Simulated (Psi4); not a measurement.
# wB97X-V/aug-cc-pVDZ run of C2H5F (SMILES CCF)

What is the vertical electron affinity of C2H5F at wB97X-V/aug-cc-pVDZ? 

Program for the calculation: Psi4 1.11.

1 further run of the same task is left out (it didn't finish). Runs told in other sessions of the task aren't counted.

**The experiment to reproduce.**

NIST CCCBDB quotes, for the gas: dipole moment 1.96 D.

The results are compared with them further down.

## Step 1: Starting point

C2H5F has 8 atoms, charge 0, and is taken as a singlet. As SMILES, `CCF`. The shape is that of a PBE0-D4/def2-TZVP optimisation.

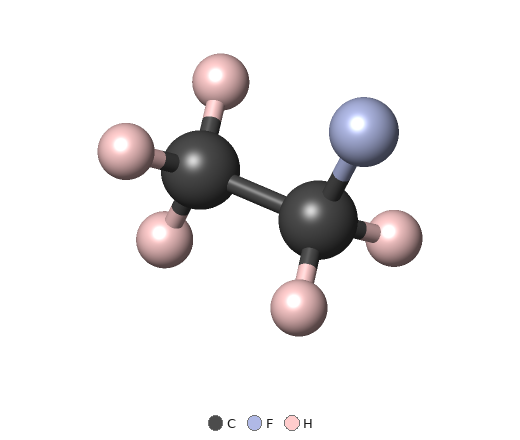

Viewed from a chosen angle; carbon dark grey, fluorine light blue, hydrogen pink.

## Step 2: The energy at wB97X-V/aug-cc-pVDZ

c2h5f.xyz

```xyz
8
C2H5F
C     -0.431700     0.566900    -0.264600
C      0.378400    -0.599100     0.230500
F      1.663300    -0.186400     0.546500
H     -1.443900     0.237400    -0.512600
H      0.018600     0.998500    -1.160400
H     -0.500300     1.343000     0.499800
H      0.464000    -1.381500    -0.529800
H     -0.056300    -1.036000     1.134800
```

job.py

```python
import psi4

psi4.set_memory('1600 MB')
psi4.set_num_threads(1)
psi4.set_output_file('c2h5f.out', False)

with open('c2h5f.xyz') as f:
    atoms = ''.join(f.readlines()[2:])
geom = psi4.geometry('0 1\n' + atoms + 'symmetry c1\nno_reorient\nno_com')

options = {'basis': 'aug-cc-pVDZ', 'reference': 'rks', 'puream': True, 'e_convergence': 1e-09, 'd_convergence': 1e-08, 'scf_type': 'pk', 'dft_radial_points': 99, 'dft_spherical_points': 590}
psi4.set_options(options)

energy_value = psi4.energy("WB97X-V")
print(f'total energy {energy_value:.8f} hartree = {energy_value * 27.211386:.5f} eV')
```

On the command line:

```bash
$ python job.py
```

c2h5f.out:

```text
Psi4 1.11 release

   => Loading Basis Set <=

    Name: AUG-CC-PVDZ
    Role: ORBITAL
    Keyword: BASIS

         ---------------------------------------------------------
                                   SCF
                              RKS Reference
                        1 Threads,   1525 MiB Core
         ---------------------------------------------------------

  ==> Geometry <==

    Molecular point group: c1
    Full point group: C1

    Geometry (in Angstrom), charge = 0, multiplicity = 1:

       Center              X                  Y                   Z               Mass
    ------------   -----------------  -----------------  -----------------  -----------------
         C           -0.431700000000     0.566900000000    -0.264600000000    12.000000000000
         C            0.378400000000    -0.599100000000     0.230500000000    12.000000000000
         F            1.663300000000    -0.186400000000     0.546500000000    18.998403162730
         H           -1.443900000000     0.237400000000    -0.512600000000     1.007825032230
         H            0.018600000000     0.998500000000    -1.160400000000     1.007825032230
         H           -0.500300000000     1.343000000000     0.499800000000     1.007825032230
         H            0.464000000000    -1.381500000000    -0.529800000000     1.007825032230
         H           -0.056300000000    -1.036000000000     1.134800000000     1.007825032230

  Running in c1 symmetry.

  Rotational constants: A =      1.17082  B =      0.23034  C =      0.20755 [cm^-1]
  Rotational constants: A =  35100.21327  B =   6905.36854  C =   6222.19091 [MHz]
  Nuclear repulsion =   79.415969119109732

  Charge       = 0
  Multiplicity = 1
  Electrons    = 26
  Nalpha       = 13
  Nbeta        = 13

  ==> Algorithm <==

  SCF Algorithm Type is PK.
  DIIS enabled.
  MOM disabled.
  Fractional occupation disabled.
  Guess Type is SAD.
  Energy threshold   = 1.00e-09
  Density threshold  = 1.00e-08
  Integral threshold = 1.00e-12

  ==> Primary Basis <==

  Basis Set: AUG-CC-PVDZ
    Blend: AUG-CC-PVDZ
    Number of shells: 52
    Number of basis functions: 114
    Number of Cartesian functions: 120
    Spherical Harmonics?: true
    Max angular momentum: 2

  ==> DFT Potential <==

   => LibXC <=

    Version 7.1.2

   => Composite Functional: WB97X-V <=

    wB97X-V Hyb-GGA Exchange-Correlation Functional

    Deriv               =              1
    GGA                 =           TRUE
    Meta                =          FALSE

    Exchange Hybrid     =           TRUE
    MP2 Hybrid          =          FALSE

   => Exchange-Correlation Functionals <=

    1.0000   wB97X-V range-separated functional

   => Exact (HF) Exchange <=

    0.8330            HF,LR [omega = 0.3000]
    0.1670               HF

   => LibXC Density Thresholds  <==

    XC_HYB_GGA_XC_WB97X_V:  1.00E-14

   => VV10 Non-Local Parameters <=

    VV10 B              =     6.0000E+00
    VV10 C              =     1.0000E-02

   => Molecular Quadrature <=

    Radial Scheme          =       TREUTLER
    Pruning Scheme         =           NONE
    Nuclear Scheme         =       TREUTLER

    Blocking Scheme        =         OCTREE
    BS radius alpha        =              1
    Pruning alpha          =              1
    Radial Points          =             99
    Spherical Points       =            590
    Total Points           =         447152
    Total Blocks           =           3179
    Max Points             =            256
    Max Functions          =            114
    Weights Tolerance      =       1.00E-15

  ==> Integral Setup <==

  Using in-core PK algorithm.
   Calculation information:
      Number of atoms:                   8
      Number of AO shells:              52
      Number of primitives:            110
      Number of atomic orbitals:       120
      Number of basis functions:       114

      Integral cutoff                 1.00e-12
      Number of threads:                 1

  Performing in-core PK
  Using 64461870 doubles for integral storage.
  We computed 949988 shell quartets total.
  Whereas there are 950131 unique shell quartets.

  Computing range-separated integrals for PK
  We computed 949988 wK shell quartets total.
  Whereas there are 950131 wK unique shell quartets.

  ==> DiskJK: Disk-Based J/K Matrices <==

    J tasked:                  Yes
    K tasked:                  Yes
    wK tasked:                 Yes
    Omega:               3.000E-01
    Memory [MiB]:             1029
    Schwarz Cutoff:          1E-12

  Cached 7.7% of DFT collocation blocks in 0.106 [GiB].

  Minimum eigenvalue in the overlap matrix is 1.5464529761E-04.
  Reciprocal condition number of the overlap matrix is 1.3652510758E-05.
    Using symmetric orthogonalization.

  ==> Pre-Iterations <==

  SCF Guess: Superposition of Atomic Densities via on-the-fly atomic UHF (no occupation information).

   -------------------------
    Irrep   Nso     Nmo
   -------------------------
     A        114     114
   -------------------------
    Total     114     114
   -------------------------

  ==> Iterations <==

                        Total Energy        Delta E     RMS |[F,P]|

   @RKS iter SAD:  -178.42242046056177   -1.78422e+02   0.00000e+00
   @RKS iter   1:  -178.88530292408203   -4.62882e-01   4.54551e-03 ADIIS/DIIS
   @RKS iter   2:  -178.96827415083285   -8.29712e-02   3.04502e-03 ADIIS/DIIS
   @RKS iter   3:  -179.02427678123084   -5.60026e-02   2.77001e-04 ADIIS/DIIS
   @RKS iter   4:  -179.02476174416429   -4.84963e-04   1.74793e-04 ADIIS/DIIS
   @RKS iter   5:  -179.02490932764042   -1.47583e-04   4.34662e-05 DIIS
   @RKS iter   6:  -179.02492036555651   -1.10379e-05   4.07806e-06 DIIS
   @RKS iter   7:  -179.02492064321763   -2.77661e-07   1.02750e-06 DIIS
   @RKS iter   8:  -179.02492065514420   -1.19266e-08   3.69032e-07 DIIS
   @RKS iter   9:  -179.02492065630386   -1.15966e-09   7.63324e-08 DIIS
   @RKS iter  10:  -179.02492065636486   -6.09930e-11   1.23173e-08 DIIS
   @RKS iter  11:  -179.02492065636784   -2.98428e-12   2.08631e-09 DIIS
  Energy and wave function converged.

  ==> Post-Iterations <==

   Electrons on quadrature grid:
      Ntotal   =   25.9999997773 ; deviation = -2.227e-07

    Orbital Energies [Eh]
    ---------------------

    Doubly Occupied:

       1A    -24.764430     2A    -10.357188     3A    -10.282479
       4A     -1.322054     5A     -0.901264     6A     -0.757317
       7A     -0.614135     8A     -0.612511     9A     -0.566332
      10A     -0.507464    11A     -0.500753    12A     -0.446705
      13A     -0.437215

    Virtual:

      14A      0.035753    15A      0.050609    16A      0.052516
      17A      0.061419    18A      0.082065    19A      0.107983
      20A      0.118206    21A      0.138555    22A      0.142913
      23A      0.153752    24A      0.163675    25A      0.164124
      26A      0.190347    27A      0.227547    28A      0.234350
      29A      0.248695    30A      0.267492    31A      0.280054
      32A      0.310519    33A      0.330655    34A      0.334858
      35A      0.349031    36A      0.372023    37A      0.386697
      38A      0.399079    39A      0.401090    40A      0.418517
      41A      0.444340    42A      0.458342    43A      0.463931
      44A      0.494319    45A      0.499204    46A      0.523770
      47A      0.529514    48A      0.547296    49A      0.566280
      50A      0.584401    51A      0.588337    52A      0.601881
      53A      0.609610    54A      0.652651    55A      0.663290
      56A      0.686739    57A      0.696417    58A      0.737859
      59A      0.745085    60A      0.757352    61A      0.802383
      62A      0.839837    63A      0.886498    64A      0.897940
      65A      0.979701    66A      0.999780    67A      1.079717
      68A      1.088295    69A      1.146500    70A      1.270912
      71A      1.271844    72A      1.326179    73A      1.341694
      74A      1.420906    75A      1.435935    76A      1.498973
      77A      1.520363    78A      1.594328    79A      1.633592
      80A      1.681629    81A      1.721456    82A      1.738145
      83A      1.746928    84A      1.785634    85A      1.814967
      86A      1.851876    87A      1.910515    88A      1.915578
      89A      1.999119    90A      2.002717    91A      2.011852
      92A      2.042968    93A      2.055514    94A      2.061779
      95A      2.110102    96A      2.266185    97A      2.276374
      98A      2.364891    99A      2.434962   100A      2.443008
     101A      2.527852   102A      2.532518   103A      2.637912
     104A      2.681763   105A      2.753378   106A      2.755146
     107A      2.863835   108A      2.894708   109A      3.372842
     110A      4.676232   111A      4.683900   112A      4.764568
     113A      4.786521   114A      4.799325

    Final Occupation by Irrep:
              A
    DOCC [    13 ]
    NA   [    13 ]
    NB   [    13 ]

  @RKS Final Energy:  -179.02492065636784

   => Energetics <=

    Nuclear Repulsion Energy =             79.4159691191097323
    One-Electron Energy =                -402.0480926584794474
    Two-Electron Energy =                 159.6026206874401794
    DFT Exchange-Correlation Energy =     -16.1005343920878587
    Empirical Dispersion Energy =           0.0000000000000000
    VV10 Nonlocal Energy =                  0.1051165876495792
    Total Energy =                       -179.0249206563678399

Computation Completed

Properties will be evaluated at   0.000000,   0.000000,   0.000000 [a0]

Properties computed using the SCF density matrix

 Multipole Moments:

 ------------------------------------------------------------------------------------
     Multipole            Electronic (a.u.)      Nuclear  (a.u.)        Total (a.u.)
 ------------------------------------------------------------------------------------

 L = 1.  Multiply by 2.5417464519 to convert [e a0] to [Debye]
 Dipole X            :        -25.5425892           24.8158835           -0.7267058
 Dipole Y            :          3.0820153           -3.2302978           -0.1482825
 Dipole Z            :         -8.0306091            7.8342376           -0.1963715
 Magnitude           :                                                    0.7672358

 ------------------------------------------------------------------------------------

	total time  =        272 seconds =       4.53 minutes
```

The script printed:

```text
total energy -179.02492066 hartree = -4871.51622 eV
```

Wall time 4.6 min (1 thread of Intel Xeon Platinum 8259CL at 2.50GHz (Skylake/Cascade Lake), shared host); peak memory 0.86 GiB.

(Part 1 of 2 ends here.)
